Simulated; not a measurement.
K2LiCrF6. A set of calculations on one system.

Space group Fm-3m; not relaxed (largest force 0.6 eV/Å); the calculation finds a residual pressure of about −5 GPa at this fixed cell; spin-polarised. Net moment 3.0 μB in the 10-atom cell of the calculation; other magnetic orders weren't tried. The cell comes from a database of computed structures, not from a measurement.

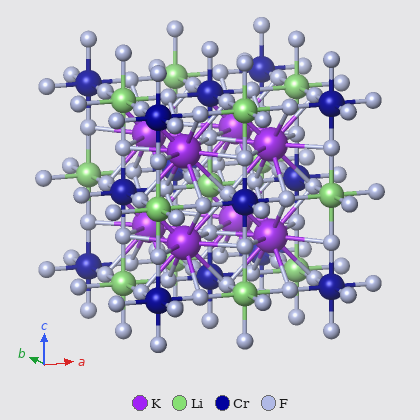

The conventional cell.

The calculation's input:

```
crystal:
  lattice:
    - [0.0, 4.058214, 4.058214]
    - [4.058214, 0.0, 4.058214]
    - [4.058214, 4.058214, 0.0]
  atoms:
    - { symbol: K, position: [0.25, 0.25, 0.25] }
    - { symbol: K, position: [0.75, 0.75, 0.75] }
    - { symbol: Li, position: [0.5, 0.5, 0.5] }
    - { symbol: Cr, position: [0.0, 0.0, 0.0], spin: 3.0 }
    - { symbol: F, position: [0.759091, 0.240909, 0.240909] }
    - { symbol: F, position: [0.240909, 0.759091, 0.759091] }
    - { symbol: F, position: [0.240909, 0.759091, 0.240909] }
    - { symbol: F, position: [0.759091, 0.240909, 0.759091] }
    - { symbol: F, position: [0.240909, 0.240909, 0.759091] }
    - { symbol: F, position: [0.759091, 0.759091, 0.240909] }
magnetization:
  spin_polarized: true
basis:
  ecutwfc: 420
  fft_grid_basis: typed
kpoints:
  mp_grid: { grid: [6, 6, 6] }
hamiltonian:
  xc: pbesol
  pseudopotentials: { kind: paw }
scf:
  occupations: { method: gaussian, width: 0.05 }
output:
  forces: true
  stress: true
  eigenvalues: true
  bader: true
  write_density: true
  volumetric_format: npy
  populations: true
  elf: true
```

Command:

```sh
dft run input.yaml --threads 2 --pin off --max-ram 4096MiB --backend cpu --events-out ev --progress --plain --runs-dir out
```

The picture shows the conventional cell (a = 8.12 Å, b = 8.12 Å, c = 8.12 Å, α = 90.00°, β = 90.00°, γ = 90.00°).

All numbers below come from DFT PBEsol, scalar-relativistic, plane waves, PAW.

Core electrons are frozen (PAW), so the maps are meaningful between the atoms, not at the nuclei.

### 1. Bonding charge

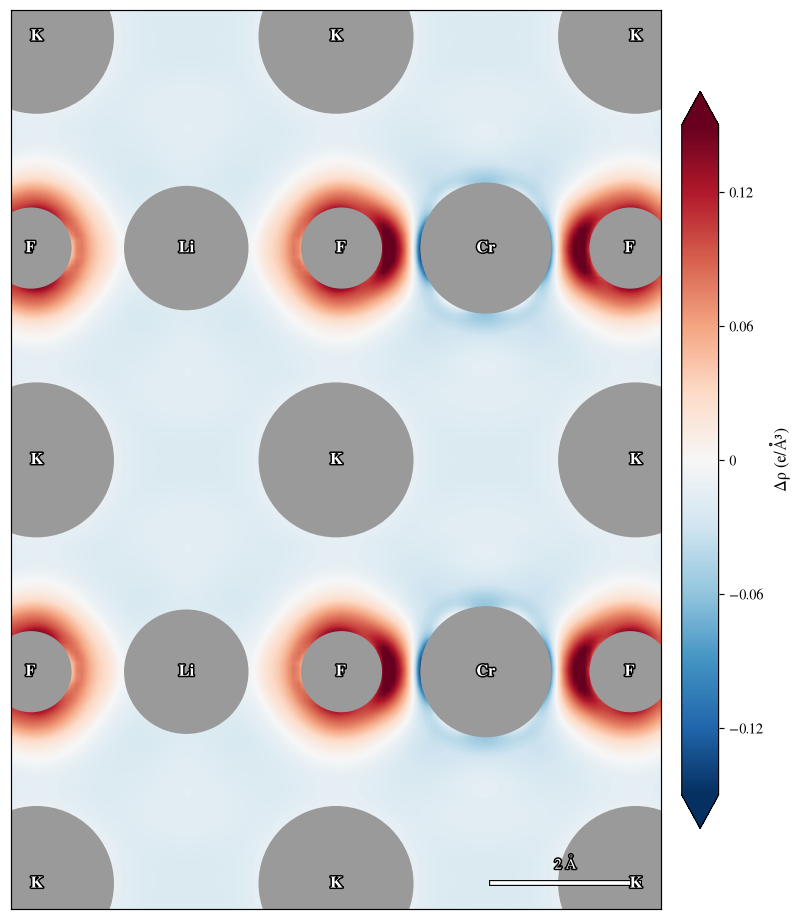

Bonding charge density, ρ(crystal) − Σ ρ(neutral atoms): a map on the (011) plane of the conventional cell, with grey discs over the atomic cores. Cores are masked to 1.0 Å (K), 0.8 Å (Li), 0.9 Å (Cr) and 0.6 Å (F).

What does the deformation density say about the bonding?

Answer. Cr–F (1.96 Å): Δρ is −0.005 e/Å³ at the midpoint (close to a masked core, so read it with care). F–Li (2.10 Å): Δρ is +0.018 e/Å³ at the midpoint (close to a masked core, so read it with care). F–K (2.87 Å): Δρ is −0.012 e/Å³ at the midpoint, so little or no bond charge builds up halfway. Cr–K (3.51 Å): Δρ is −0.02 e/Å³ at the midpoint. Over the whole cell, outside the masked cores, the largest gain, 0.18 e/Å³, lies 0.7 Å from a fluorine nucleus and 1.3 Å from a chromium one, and the largest loss lies at the edge of the masked core of Cr. The rearranged charge, half the integral of |Δρ|, is about 0.19 e an atom. Bader charges: K +0.88, Li +0.92, Cr +1.90 and F −0.76 e.

### 2. One group of states

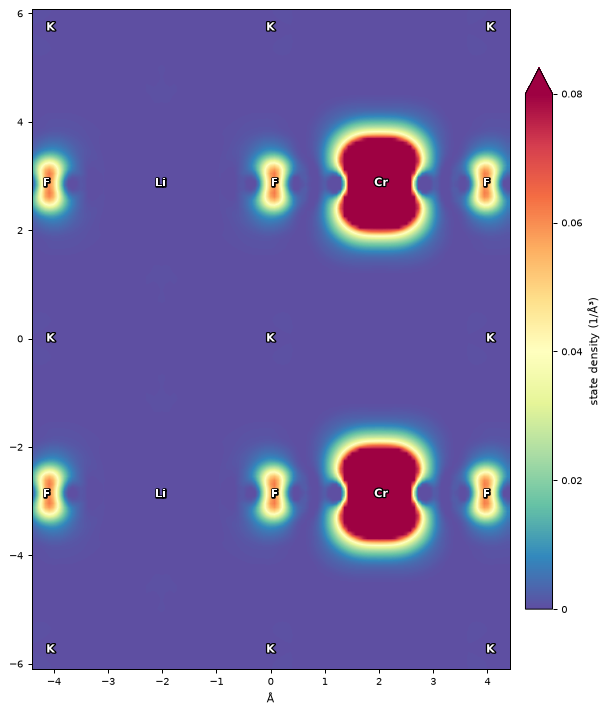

Density of the Kohn–Sham states from −0.6 to 0.0 eV about the valence-band maximum (the top of the valence band), scaled to one electron a cell: a map on the (101) plane of the conventional cell.

Describe these states.

Answer. Projected on a minimal set of atomic orbitals (Löwdin), they are Cr 3d (80 %) and F 2p (20 %). In space (atomic cells sized by Bader volumes) the density divides as Cr about 75 %, F about 25 %, K little and Li little. It nearly vanishes midway along the shortest Cr–F contact. It nearly vanishes midway along the shortest F–Li contact. Its net spin polarisation is +100 % (up less down). Little of the density lies between the atoms' surroundings.

### 3. Moving an atom

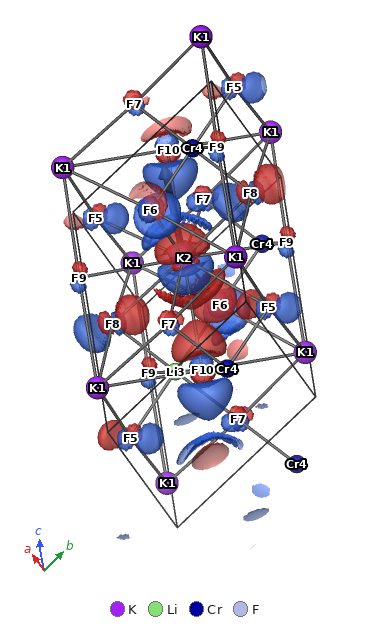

K2 was moved by 0.05 Å roughly along [0 0 1] in the axes of the cell drawn (arrow, not to scale). Change of the density less the rigid motion of the neutral atom's own density: blue surfaces at +0.0005 and red ones at −0.0005 e/Å³, in the cell of the calculation (origin moved) seen at an oblique angle.

Not relaxed before the move (largest force 0.6 eV/Å).

How do the electrons respond beyond following the atom?

Answer. About 0.01 e is rearranged in the cell. Outside the cores the largest gain lies at the edge of the masked core of F, and the largest loss, 0.002 e/Å³, lies 0.7 Å from a fluorine nucleus.

How much does the computed force on the atom change?

Answer. The force on it changes by 0.09 eV/Å along the move, against it: a stiffness of about 1.8 eV/Å² for this sublattice shift.

### 4. Taking out a sublattice

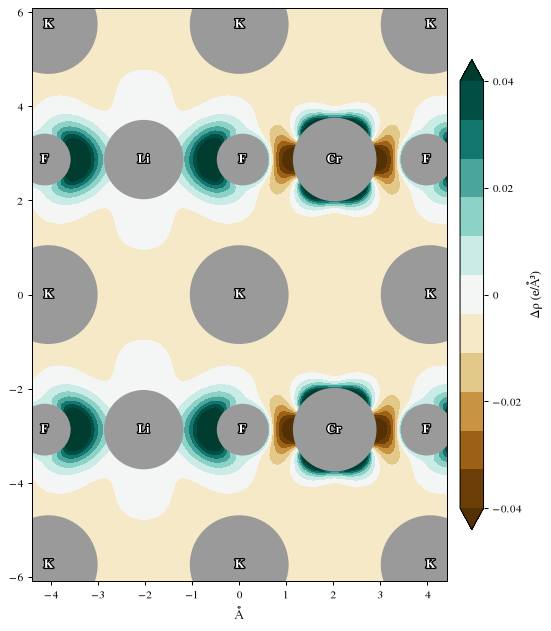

Density of the crystal less the densities of its Li sublattice and of the rest (K, Cr and F), each computed alone with the atoms in place (the rest with spin, the Li sublattice without): a map on the (011) plane of the conventional cell, with grey discs over the atomic cores. Cores are masked to 1.0 Å (K), 0.8 Å (Li), 0.9 Å (Cr) and 0.6 Å (F).

How does charge move when the Li sublattice is put in?

Answer. Over the whole cell, outside the masked cores, the largest gain lies at the edge of the masked core of F, and the largest loss lies at the edge of the masked core of Cr.
About 0.6 e is rearranged for each Li atom.
By Bader's partition Li carries +0.92 e, so it gives electrons to the rest.

What is E(crystal) − E(Li sublattice) − E(rest) for each Li atom?

Answer. E(crystal) − E(Li sublattice) − E(rest) is −6.2 eV for each Li atom (negative: bound). The references are the frozen sublattices, not the elements, so this isn't a formation energy. A moment in a sublattice run without spin would make it less negative.

Run times: 56 s (base cell), 13 s (state densities), 4.5 min (moved atom), 55 s (the rest) and 2.3 s (sublattice Li), on 2 threads of Arm Neoverse N1 (shared host).
